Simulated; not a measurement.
## The substitutional impurity Pt_C in C (Fd-3m) at charge 0

One charge state (0) of a substitutional impurity in C (Fd-3m), run in a cell of 128 host atoms with 1 C taken out and 1 Pt put in.

Method: plane-wave PAW DFT, PBEsol; relaxation and single points of a defect supercell.

**1. Starting point**

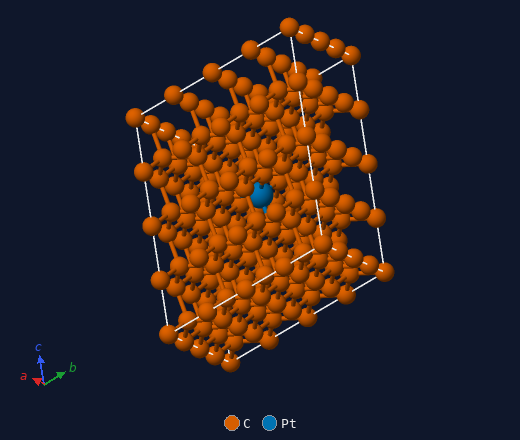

The cell as given, slightly off an axis (carbon orange, platinum blue). Bonds to atoms that aren't drawn are left out. Some periodic images of atoms are drawn too.

The cell holds 128 atoms: 127 C and 1 Pt. Its edges and angles: a = 10.052 Å, b = 10.052 Å, c = 10.052 Å, α = 60.0°, β = 60.0°, γ = 60.0°. It derives from C (space group Fd-3m). Nearest the centre at fractional (0.500, 0.500, 0.500): Pt85 at 0.00 Å, C86 at 1.54 Å, C54 at 1.54 Å, C78 at 1.54 Å, C84 at 1.54 Å, C53 at 2.51 Å, C55 at 2.51 Å, C83 at 2.51 Å.

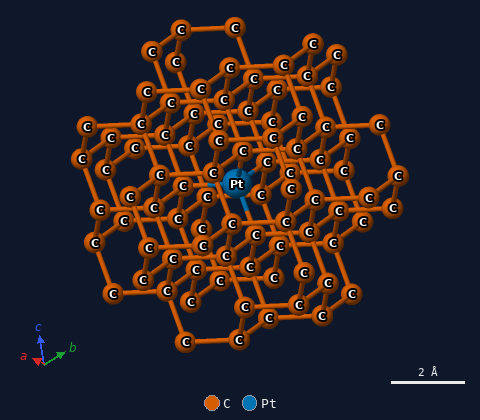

The atoms within 5 Å of the centre.

Screening for the image-charge correction: ε∞ = 5.87, ε0 = 5.87, from a response run on this crystal (DFPT, PBEsol) at that run's own cell.

The cell's shortest repeat is 10.1 Å.

**2. Relaxation, PBEsol**

Each atom starts 0.05 Å or so off its site in a random direction: a symmetric start keeps its symmetry, and would miss off-centre moves and Jahn–Teller distortions. Forces are taken at one point at (¼, ¼, ¼).

The input, q0.relax/input.yaml:

```yaml
crystal:
  lattice:
    - [0.0, 1.77688093, 1.77688093]
    - [1.77688093, 0.0, 1.77688093]
    - [1.77688093, 1.77688093, 0.0]
  atoms:
    - { symbol: C, position: [0.0, 0.0, 0.0] }
    - { symbol: C, position: [0.25, 0.25, 0.25] }
  supercell: [4, 4, 4]
  defects: [{ substitution: { at: 84, symbol: Pt } }]
basis:
  ecutwfc: 420
  xc_grid: 2
hamiltonian:
  xc: pbesol
  pseudopotentials: { kind: paw, paw: { folder: soft_1 }, xc_functional: pbe }
kpoints:
  mp_grid: { grid: [1, 1, 1], shift: [0.25, 0.25, 0.25] }
scf:
  occupations: { method: fixed }
  max_iter: 80
output:
  forces: true
  charged_corrections: { epsilon: 5.87, static_epsilon: 5.87 }
relax:
  f_tol: 0.02
  max_steps: 80
  random_displacement: { amplitude: 0.05, seed: 2572 }
checkpoint:
  write: "../q0.relax.run"
  compress: false
  write_wavefunctions: true
  write_every: 100000
```

The run is started by

```
> dft run input.yaml --threads 4 --pin off --max-ram 7536MiB --backend cpu --events-out ev --progress --plain --runs-dir out
```

Numbers of over 12 decimals in the logs are rounded to 6 here.

The log of the run:

```text
[... repeated set-up lines and file paths are left out, and long positions are rounded to six places ...]
Engine: dft, aarch64-unknown-linux-gnu
Pseudopotentials: kind: paw
Pseudopotential: C, paw, valence charge 4, recommended cutoff 420 eV (normal), soft_1/C.paw
Pseudopotential: Pt, paw, valence charge 18, recommended cutoff 420 eV (normal), soft_1/Pt.paw
Functional definition: PBEsol
  exchange = pbesol_x
  correlation = pbesol_c
Crystal: 128 atoms, lattice volume = 718.100 Å³
Basis set: ecut = 420 eV, 14163 PW (Γ), exchange–correlation on 144×144×144 points (8 copies of the dense FFT grid, shifted against one another)
Bands: 391, of which v1, the nominal top of the filled ones, is band 263 counted from 1 (262 counted from 0)
Symmetry: 1 space group operations
k-points: 1
Non-local potential: C, projectors of the file, l = 0: 2, l = 1: 2, l = 2: 1
Non-local potential: Pt, projectors of the file, l = 0: 3, l = 1: 2, l = 2: 2, l = 3: 1
PAW form: soft (Blöchl's): semilocal exchange-correlation on the pseudo side does not see the compensation charge
PAW frozen core: C, regenerated for the run's functional, and the local potential with it (the file was generated under x = pbe(κ = 0.804, μ = 0.219515), c = pbe(β = 0.066725))
PAW frozen core: Pt, regenerated for the run's functional, and the local potential with it (the file was generated under x = pbe(κ = 0.804, μ = 0.219515), c = pbe(β = 0.066725))
PAW one-centre angular grid: C, 110 points (default); XC on 64 Gauss nodes
PAW one-centre angular grid: Pt, 590 points (default); XC on 64 Gauss nodes
Initial density: superposition of atomic densities (chi_scale 0.1, normalization cell, long waves kept (reshape's long-wave potential 0.17 eV rms))
Initial wavefunctions: pseudopotential atomic-orbital guess
Functional: x = pbesol(κ = 0.804, μ = 0.123457), c = pbesol(β = 0.046)
SCF iter   1: F=—  HF=-43712.143304 eV  |F-HF|=—  |Δ(HF+E_count)|=         —  Δρ=1.44e-1  dr2=1.06e2  ethr=3.10e-3  ⟨swp⟩=5.0  Hψ=1317  notcnv=0  defer=126
preconditioner: auto → Resta (q_TF=auto, 2.590 Å⁻¹)  ε∞=4.4  [insulator: Δε(μ)=0.298 eV  Ē_g=17.206 eV  n_scr=180 (ndim 8)  ℏωp=31.5 eV  f_vac=0.000  ε∞_Penn≈4.4]
SCF iter   2: F=—  HF=-43683.184933 eV  |F-HF|=—  |Δ(HF+E_count)|=    2.90e1  Δρ=7.67e-2  dr2=3.06e1  ethr=3.10e-3  ⟨swp⟩=3.0  Hψ=664  notcnv=0  defer=124
SCF iter   3: F=—  HF=-43671.868281 eV  |F-HF|=—  |Δ(HF+E_count)|=    1.13e1  Δρ=1.54e-2  dr2=1.82e0  ethr=3.10e-3  ⟨swp⟩=3.0  Hψ=536  notcnv=0  defer=125
SCF iter   4: F=—  HF=-43671.547965 eV  |F-HF|=—  |Δ(HF+E_count)|=   3.20e-1  Δρ=5.63e-3  dr2=2.04e-1  ethr=3.47e-4  ⟨swp⟩=3.0  Hψ=536  notcnv=0  defer=126
SCF iter   5: F=—  HF=-43671.577969 eV  |F-HF|=—  |Δ(HF+E_count)|=   3.00e-2  Δρ=4.19e-3  dr2=1.31e-1  ethr=3.88e-5  ⟨swp⟩=3.0  Hψ=663  notcnv=0  defer=126
SCF iter   6: F=—  HF=-43671.575080 eV  |F-HF|=—  |Δ(HF+E_count)|=   2.89e-3  Δρ=1.35e-3  dr2=1.19e-2  ethr=2.50e-5  ⟨swp⟩=3.0  Hψ=273  notcnv=0  defer=126
SCF iter   7: F=—  HF=-43671.578111 eV  |F-HF|=—  |Δ(HF+E_count)|=   3.03e-3  Δρ=2.32e-3  dr2=4.14e-2  ethr=2.26e-6  ⟨swp⟩=2.0  Hψ=532  notcnv=0  defer=126
SCF iter   8: F=—  HF=-43671.576825 eV  |F-HF|=—  |Δ(HF+E_count)|=   1.29e-3  Δρ=1.03e-3  dr2=8.14e-3  ethr=2.26e-6  ⟨swp⟩=2.0  Hψ=270  notcnv=0  defer=123
SCF iter   9: F=—  HF=-43671.575719 eV  |F-HF|=—  |Δ(HF+E_count)|=   1.11e-3  Δρ=1.23e-4  dr2=1.10e-4  ethr=1.55e-6  ⟨swp⟩=1.0  Hψ=391  notcnv=0  defer=124
SCF iter  10: F=-43671.575726 eV  HF=-43671.575728 eV  |F-HF|=1.88e-6  |Δ(HF+E_count)|=   8.58e-6  Δρ=2.64e-5  dr2=3.93e-6  ethr=1.90e-9  ⟨swp⟩=3.0  Hψ=1452  notcnv=0
SCF 1 converged in 10 iterations: F = -43671.575726 eV  dr2 = 3.93e-6
  greatest PAW one-centre occupation: 1.014 electrons in one spin orbital (limit 2), on the Pt atom at site 84 (counted from 0), in its partial waves of l = 1
relax step   1: F+E_penalty+E_count = -43671.57572605 eV  Δ(F+E_penalty+E_count) = +0.000e0 eV  max|allowed force component| = 2.282e1 eV/Å  Δτ_max = 0.0000 Å  (10 SCF iters, dr2 threshold 1.00e-5 eV, accepted)
[... the SCF cycles and remarks between the steps are left out from here to the last step ...]
relax step   2: F+E_penalty+E_count = -43689.67659651 eV  Δ(F+E_penalty+E_count) = -1.810e1 eV  max|allowed force component| = 9.295e0 eV/Å  Δτ_max = 0.1949 Å  (7 SCF iters, dr2 threshold 1.00e-4 eV, accepted)
relax step   3: F+E_penalty+E_count = -43695.56423609 eV  Δ(F+E_penalty+E_count) = -5.888e0 eV  max|allowed force component| = 1.338e0 eV/Å  Δτ_max = 0.1953 Å  (6 SCF iters, dr2 threshold 1.00e-4 eV, accepted)
relax step   4: F+E_penalty+E_count = -43695.40812343 eV  Δ(F+E_penalty+E_count) = +1.561e-1 eV  max|allowed force component| = 1.861e0 eV/Å  Δτ_max = 0.2000 Å  (6 SCF iters, dr2 threshold 1.00e-4 eV, rejected (line search))
relax step   5: F+E_penalty+E_count = -43695.79893199 eV  Δ(F+E_penalty+E_count) = -2.347e-1 eV  max|allowed force component| = 7.143e-1 eV/Å  Δτ_max = 0.1000 Å  (8 SCF iters, accepted)
relax step   6: F+E_penalty+E_count = -43695.83741149 eV  Δ(F+E_penalty+E_count) = -3.848e-2 eV  max|allowed force component| = 3.930e-1 eV/Å  Δτ_max = 0.0539 Å  (5 SCF iters, dr2 threshold 3.19e-5 eV, accepted)
relax step   7: F+E_penalty+E_count = -43695.53970400 eV  Δ(F+E_penalty+E_count) = +2.977e-1 eV  max|allowed force component| = 1.716e0 eV/Å  Δτ_max = 0.1500 Å  (18 SCF iters, dr2 threshold 4.40e-5 eV, rejected (line search))
relax step   8: F+E_penalty+E_count = -43695.84664808 eV  Δ(F+E_penalty+E_count) = -9.237e-3 eV  max|allowed force component| = 2.478e-1 eV/Å  Δτ_max = 0.0448 Å  (8 SCF iters, accepted)
relax step   9: F+E_penalty+E_count = -43695.73967404 eV  Δ(F+E_penalty+E_count) = +1.070e-1 eV  max|allowed force component| = 9.187e-1 eV/Å  Δτ_max = 0.0401 Å  (5 SCF iters, dr2 threshold 1.86e-5 eV, rejected (line search))
relax step  10: F+E_penalty+E_count = -43695.85388691 eV  Δ(F+E_penalty+E_count) = -7.239e-3 eV  max|allowed force component| = 4.727e-2 eV/Å  Δτ_max = 0.0191 Å  (7 SCF iters, accepted)
relax step  11: F+E_penalty+E_count = -43695.85436642 eV  Δ(F+E_penalty+E_count) = -4.795e-4 eV  max|allowed force component| = 4.102e-2 eV/Å  Δτ_max = 0.0047 Å  (5 SCF iters, accepted)
relax step  12: F+E_penalty+E_count = -43695.85461467 eV  Δ(F+E_penalty+E_count) = -2.483e-4 eV  max|allowed force component| = 2.305e-2 eV/Å  Δτ_max = 0.0025 Å  (5 SCF iters, accepted)
SCF iter   1: F=—  HF=-43695.855836 eV  |F-HF|=—  |Δ(HF+E_count)|=         —  Δρ=4.79e-4  dr2=1.42e-3  ethr=2.72e-6  ⟨swp⟩=5.0  Hψ=513  notcnv=0  defer=126
SCF iter   2: F=—  HF=-43695.855528 eV  |F-HF|=—  |Δ(HF+E_count)|=   3.08e-4  Δρ=1.73e-4  dr2=9.72e-5  ethr=2.70e-7  ⟨swp⟩=2.0  Hψ=538  notcnv=0  defer=120
SCF iter   3: F=—  HF=-43695.854783 eV  |F-HF|=—  |Δ(HF+E_count)|=   7.45e-4  Δρ=6.27e-5  dr2=1.14e-5  ethr=1.85e-8  ⟨swp⟩=2.0  Hψ=534  notcnv=0  defer=120
SCF iter   4: F=—  HF=-43695.854780 eV  |F-HF|=—  |Δ(HF+E_count)|=   2.92e-6  Δρ=8.13e-6  dr2=2.35e-7  ethr=2.17e-9  ⟨swp⟩=2.0  Hψ=534  notcnv=0  defer=120
SCF iter   5: F=-43695.854780 eV  HF=-43695.854780 eV  |F-HF|=1.07e-8  |Δ(HF+E_count)|=   1.35e-8  Δρ=1.99e-6  dr2=2.42e-8  ethr=1.90e-11  ⟨swp⟩=4.0  Hψ=973  notcnv=0
SCF 13 converged in 5 iterations: F = -43695.854780 eV  dr2 = 2.42e-8
relax step  13: F+E_penalty+E_count = -43695.85478038 eV  Δ(F+E_penalty+E_count) = -1.657e-4 eV  max|allowed force component| = 6.924e-3 eV/Å  Δτ_max = 0.0032 Å  (5 SCF iters, accepted)
NSCF: frozen V_eff on 1 k-points
the band table was solved once a step of the walk had ended and its energy, with any forces and stress, was formed, with the checks that follow a solve (1776 applications of the Hamiltonian). They found nothing against the state; [...]
SCF converged after 5 iterations
Free energy (F): -43695.854780 eV
Harris-Foulkes:  -43695.854780 eV  (|F-HF|=1.07e-8)
Internal energy: -43695.854780 eV  (E = F + TS)
E sigma→0 (E₀):  -43695.854780 eV
Fermi energy:    16.423350 eV
--- Per-component energies (eV) ---
  E_band       = 2159.787449
  E_kinetic    = 12099.646885
  E_local      = -9374.135371  (includes V_loc(G=0)·N_el)
  E_nonlocal   = 3135.465317
  E_hartree    = 2691.885506
  E_xc         = -6275.254797
  E_vxc        = -7760.320555  (∫ρ·V_xc dr)
  E_paw        = -21556.884940  (= ΣΔE_a)
  E_vpaw       = -1324.640866  (= ΣTr[D̂ρ^β])
  E_aug_tail   = 0.003682  (compensation charges beyond the density's cutoff)
  E_ewald      = -24419.547855
  E_core_change = 2.966793  (= ΣΔE_core)
  E_smearing   = -0.000000  (= −TS)
  E_closure    = -0.000000  (closes the sum)
  Σ components = -43695.854780   (vs F -43695.854780, Δ=0.00e0)
--- Forces (eV/Å), atoms counted from 1 ---
  atom   1  C      0.00058711     0.00090786     0.00059131
  atom   2  C      0.00010860     0.00026626     0.00127998
  [... 50 atoms left out ...]
  atom  53  C     -0.00483338     0.00374073     0.00487312
  atom  54  C      0.00153947    -0.00677333    -0.00683229
  atom  55  C     -0.00313372     0.00310497     0.00446909
  [... 5 atoms left out ...]
  atom  61  C     -0.00315832     0.00449042     0.00321123
  [... 16 atoms left out ...]
  atom  78  C      0.00057074     0.00328694    -0.00047777
  atom  79  C      0.00307279    -0.00692443     0.00450679
  [... 4 atoms left out ...]
  atom  84  C      0.00034986     0.00084980     0.00508153
  atom  85  Pt     0.00461949    -0.00213154    -0.00223067
  atom  86  C      0.00160535     0.00205751     0.00077867
  atom  87  C     -0.00502521    -0.00617288    -0.00477591
  [... 41 atoms left out ...]
  max |Σ_I F_I| component: 1.44e-5 eV/Å
--- Band table (eV) ---
  k-point 0: bands = ["-84.8031", "-39.2735", "-39.1854", "-39.0512", [... 383 left out ...] "24.7722", "24.8511", "24.8515", "24.8895"]
--- Relaxed structure (13 steps of the walk, 10 accepted, 0 SCFs on fresh bases) ---
  F+E_penalty+E_count = -43695.85478038 eV   max|allowed force component| = 6.924e-3 eV/Å
  atoms:
    - { symbol: C, position: [-0.001130, -8.346954194974536e-5, -9.035435221878296e-5] }
    - { symbol: C, position: [0.061594, 0.062364, 0.062358] }
    [... 50 atoms left out ...]
    - { symbol: C, position: [0.244749, 0.500163, 0.500151] }
    - { symbol: C, position: [0.284344, 0.570275, 0.570262] }
    - { symbol: C, position: [0.245279, 0.500519, 0.752787] }
    [... 5 atoms left out ...]
    - { symbol: C, position: [0.245268, 0.752805, 0.500505] }
    [... 16 atoms left out ...]
    - { symbol: C, position: [0.569357, 0.280426, 0.568113] }
    - { symbol: C, position: [0.499184, 0.245906, 0.751632] }
    [... 4 atoms left out ...]
    - { symbol: C, position: [0.569347, 0.568124, 0.280340] }
    - { symbol: Pt, position: [0.510730, 0.504855, 0.504742] }
    - { symbol: C, position: [0.576750, 0.584070, 0.584132] }
    - { symbol: C, position: [0.500159, 0.502873, 0.758325] }
    [... 41 atoms left out ...]
```

Wall time 3.7 min (4 threads of Arm Neoverse V1, shared host); peak memory 1.9 GiB; 14 min of CPU time.

Step by step:

```csv
step,energy less that of the first step (eV),largest force component (eV/Å)
1,0.0000,22.8235
2,-18.1009,9.2947
3,-23.9885,1.3384
4,-23.8324,1.8610
5,-24.2232,0.7143
6,-24.2617,0.3930
7,-23.9640,1.7162
8,-24.2709,0.2478
9,-24.1639,0.9187
10,-24.2782,0.0473
11,-24.2786,0.0410
12,-24.2789,0.0231
13,-24.2791,0.0069
```

Relaxation steps 4, 7, 9 were tried and not accepted.

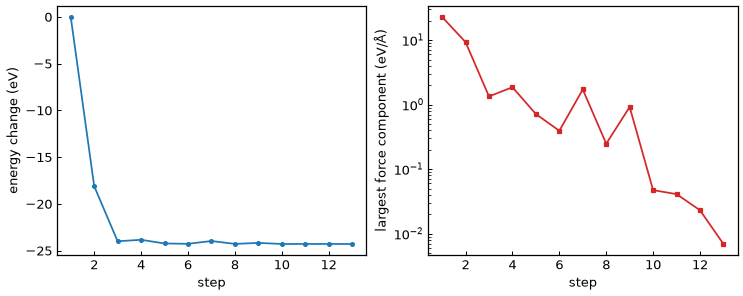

Energy and largest force along the relaxation.

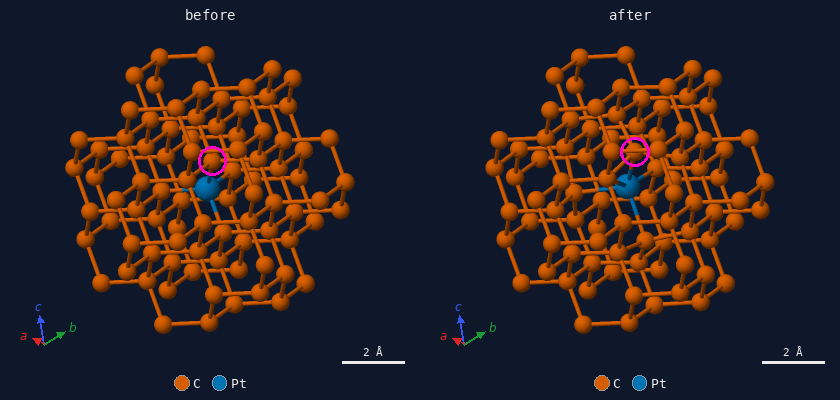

Before and after: the atoms that start within 5 Å of the centre. C86, which moves most, is ringed if it is among them.

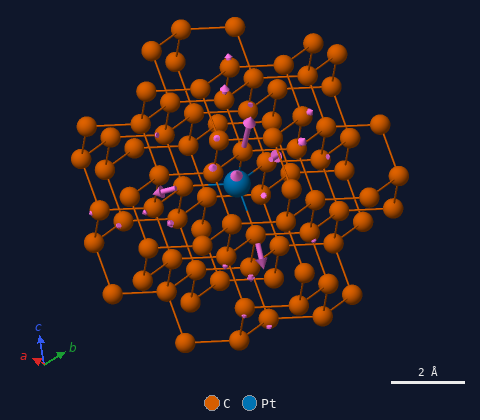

Displacements in the relaxation from the typed sites near the centre, exaggerated, the mean shift taken out; the longest in the cell stands for 0.48 Å.

The atoms that moved most (Å, from the sites as typed, ahead of the random displacement, the mean shift of all atoms taken out):

```csv
atom,dx,dy,dz,length
C86,0.306,0.261,0.260,0.479
C84,-0.189,-0.174,0.094,0.274
C78,-0.189,0.094,-0.174,0.273
C54,0.110,-0.139,-0.139,0.226
Pt85,0.067,0.115,0.116,0.177
C87,0.079,0.066,0.027,0.106
C93,0.079,0.027,0.066,0.106
C117,0.031,0.054,0.054,0.082
```

The largest force component ends at 0.0069 eV/Å, within the tolerance of 0.02 eV/Å. The energy fell by 24.28 eV, counted from the randomly displaced start.

Neighbours of Pt85 at the end:

```csv
atom,distance (Å)
C86,1.845
C84,1.858
C78,1.858
C54,1.866
C117,2.426
C93,2.487
C87,2.488
C115,2.529
C109,2.530
C91,2.549
C79,2.550
C61,2.587
C55,2.587
```

[end of part 1 of 2]

[Logs are printed without paths, hosts, clocks, repeated set-up lines and the standing remarks that a program may print on its own settings, such as how far it seeks lower states.]

[Hosts, paths, dates, database ids (printed as entryN), source tags and the programs' standing remarks are cut or masked in the printed files.]

[A defect's name tells the site on which it was built; relaxed atoms can leave that site.]

[For some hosts the program warned that the k-mesh of the response run may be too coarse for force constants and the static dielectric constant; such warnings are not shown here.]
